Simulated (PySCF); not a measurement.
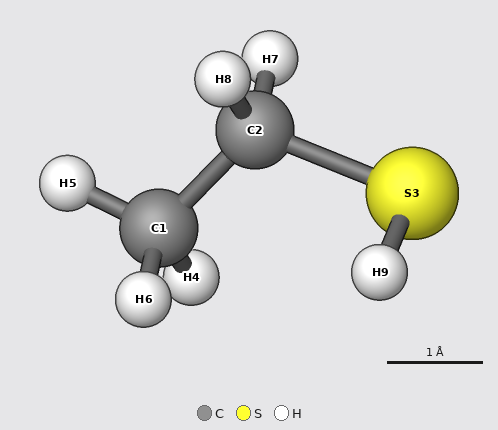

*The input geometry (ball-and-stick view, seen at a tilt; atoms are numbered from 1 in the order of the input).*

Bond lengths as drawn: C–C 1.51 Å, C–H 1.09 Å, C–S 1.81 Å and H–S 1.34 Å.

**Single-point calculation of C2H6S**

The run: single-point calculation of C2H6S. Method and program: B3LYP/def2-SVPD, RKS (PySCF 2.14.0).

The geometry comes from this level: PBE0-D4/def2-TZVP.

Input file (job.py)
```python
# CCS
from pyscf import gto, dft

molecule = gto.M(
    atom='''
C     -1.287017     0.666280    -1.100066
C      1.208518    -0.419330    -0.217243
S      1.018865    -2.139491     2.739045
H     -2.711681    -0.813433    -1.283162
H     -1.066259     1.595760    -2.933592
H     -1.999746     2.068381     0.237312
H      1.918374    -1.814987    -1.563540
H      2.653138     1.043960    -0.053555
H      0.265809    -0.187177     4.174802
''',
    basis='def2-svpd',
    max_memory=1860,
    unit='bohr',
    verbose=4,
    charge=0,
)

mf = dft.RKS(molecule)
mf.xc = 'b3lyp'
mf.grids.level = 5
mf.conv_tol = 1e-10
mf.kernel()
if not mf.converged:
    mf = mf.newton().run(mf.mo_coeff, mf.mo_occ)

e_final = mf.e_tot
print('E = %.10f Eh' % e_final)
```

Hardware: 1 thread of Arm Neoverse V2, 24 GiB of memory available, shared host.

Launched with:
```bash
OMP_NUM_THREADS=1 python job.py
```

The program's output
```
PySCF version 2.14.0

[INPUT] num. atoms = 9
[INPUT] num. electrons = 34
[INPUT] charge = 0
[INPUT] spin (= nelec alpha-beta = 2S) = 0
[INPUT] symmetry False subgroup None
[INPUT] Mole.unit = bohr
[INPUT] Symbol           X                Y                Z      unit          X                Y                Z       unit  Magmom
[INPUT]  1 C     -0.681060066467   0.352580192092  -0.582129857708 AA   -1.287017000000   0.666280000000  -1.100066000000 Bohr   0.0
[INPUT]  2 C      0.639520184587  -0.221899879855  -0.114960044832 AA    1.208518000000  -0.419330000000  -0.217243000000 Bohr   0.0
[INPUT]  3 S      0.539160139004  -1.132169880168   1.449440193684 AA    1.018865000000  -2.139491000000   2.739045000000 Bohr   0.0
[INPUT]  4 H     -1.434959788485  -0.430450206210  -0.679020088319 AA   -2.711681000000  -0.813433000000  -1.283162000000 Bohr   0.0
[INPUT]  5 H     -0.564239963738   0.844439826098  -1.552390032537 AA   -1.066259000000   1.595760000000  -2.933592000000 Bohr   0.0
[INPUT]  6 H     -1.058220010828   1.094540088700   0.125580102278 AA   -1.999746000000   2.068381000000   0.237312000000 Bohr   0.0
[INPUT]  7 H      1.015159802821  -0.960449758516  -0.827389736362 AA    1.918374000000  -1.814987000000  -1.563540000000 Bohr   0.0
[INPUT]  8 H      1.403980167026   0.552439841112  -0.028340085531 AA    2.653138000000   1.043960000000  -0.053555000000 Bohr   0.0
[INPUT]  9 H      0.140660065257  -0.099049802808   2.209210078503 AA    0.265809000000  -0.187177000000   4.174802000000 Bohr   0.0

nuclear repulsion = 107.631676787995
number of shells = 51
number of NR pGTOs = 165
number of NR cGTOs = 115
basis = def2-svpd
ecp = {}

******** <class 'pyscf.dft.rks.RKS'> ********
method = RKS
initial guess = minao
damping factor = 0
level_shift factor = 0
DIIS = <class 'pyscf.scf.diis.CDIIS'>
diis_start_cycle = 1
diis_space = 8
diis_damp = 0
SCF conv_tol = 1e-10
SCF conv_tol_grad = None
SCF max_cycles = 50
direct_scf = True
direct_scf_tol = 1e-13
XC library pyscf.dft.libxc version 7.0.0
    S. Lehtola, C. Steigemann, M. J.T. Oliveira, and M. A.L. Marques.,  SoftwareX 7, 1–5 (2018)
XC functionals = b3lyp
    P. J. Stephens, F. J. Devlin, C. F. Chabalowski, and M. J. Frisch.,  J. Phys. Chem. 98, 11623 (1994)
radial grids:
    Treutler-Ahlrichs [JCP 102, 346 (1995); DOI:10.1063/1.469408] (M4) radial grids

becke partition: Becke, JCP 88, 2547 (1988); DOI:10.1063/1.454033
pruning grids: <function nwchem_prune>
grids dens level: 5
symmetrized grids: False
atomic radii adjust function: <function treutler_atomic_radii_adjust>
small_rho_cutoff = 0
Set gradient conv threshold to 1e-05
Initial guess from minao.
tot grids = 270248
init E= -477.886199160688
  HOMO = -0.279668631630683  LUMO = -0.0390331914040525  gap/eV = 6.54802
cycle= 1 E= -477.838178220905  delta_E= 0.048  |g|= 0.277  |ddm|= 3.46
  HOMO = -0.206393781643329  LUMO = 0.00992822983082764  gap/eV = 5.88642
cycle= 2 E= -477.834178808689  delta_E= 0.004  |g|= 0.315  |ddm|= 0.796
  HOMO = -0.238972052205235  LUMO = -0.000923233595344186  gap/eV = 6.47764
cycle= 3 E= -477.861634325684  delta_E= -0.0275  |g|= 0.0331  |ddm|= 0.386
  HOMO = -0.243317704197588  LUMO = -0.00135276925518424  gap/eV = 6.58420
cycle= 4 E= -477.861881929235  delta_E= -0.000248  |g|= 0.0172  |ddm|= 0.0766
  HOMO = -0.242161970354754  LUMO = -0.00125386524075433  gap/eV = 6.55544
cycle= 5 E= -477.861962535735  delta_E= -8.06e-05  |g|= 0.00359  |ddm|= 0.0245
  HOMO = -0.242146113479648  LUMO = -0.0012092760177298  gap/eV = 6.55623
cycle= 6 E= -477.861965712136  delta_E= -3.18e-06  |g|= 0.000622  |ddm|= 0.00624
  HOMO = -0.242244592987949  LUMO = -0.00124125502253003  gap/eV = 6.55803
cycle= 7 E= -477.861965809282  delta_E= -9.71e-08  |g|= 0.000189  |ddm|= 0.00122
  HOMO = -0.242212814920231  LUMO = -0.00123370949046864  gap/eV = 6.55738
cycle= 8 E= -477.861965819721  delta_E= -1.04e-08  |g|= 3.67e-05  |ddm|= 0.000331
  HOMO = -0.24221357095082  LUMO = -0.00123347939632179  gap/eV = 6.55740
cycle= 9 E= -477.861965820128  delta_E= -4.07e-10  |g|= 5.66e-06  |ddm|= 6.76e-05
  HOMO = -0.242213923593215  LUMO = -0.00123362415350137  gap/eV = 6.55741
cycle= 10 E= -477.861965820135  delta_E= -6.14e-12  |g|= 1.88e-06  |ddm|= 1.45e-05
  HOMO = -0.242214074856447  LUMO = -0.00123356632907523  gap/eV = 6.55741
```

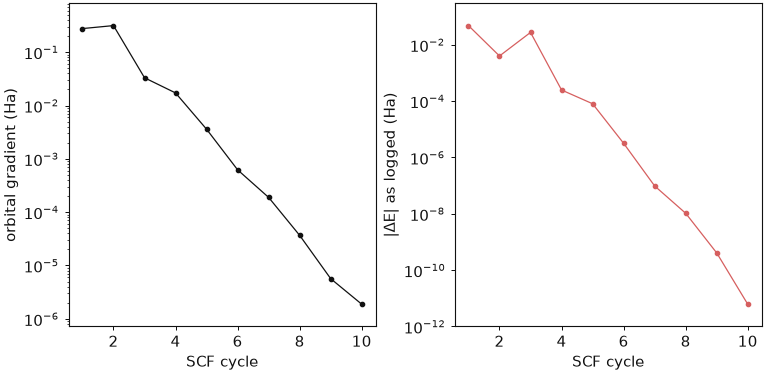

*Convergence of the self-consistent field: orbital gradient and size of the energy change against the SCF cycle.*

The residual falls almost steadily, with no more than small rises.

```
Extra cycle  E= -477.861965820138  delta_E= -3.64e-12  |g|= 1.82e-06  |ddm|= 7.09e-06
converged SCF energy = -477.861965820138
E = -477.8619658201 Eh
```

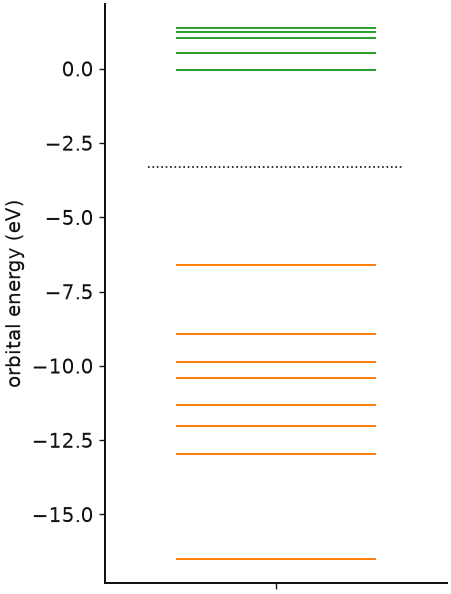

*Orbital energies near the frontier; the dotted line parts filled from empty levels, and levels within 0.02 eV of each other stand side by side.*

Highest filled −6.59 eV, lowest empty −0.03 eV, 6.56 eV apart.

Summary

```tsv
quantity	value
outcome	converged
total energy	−477.861966 hartree
basis functions	115
HOMO	−6.59 eV
LUMO	−0.03 eV
dipole moment	1.69 D
wall time	22 s
peak memory	0.61 GiB
```
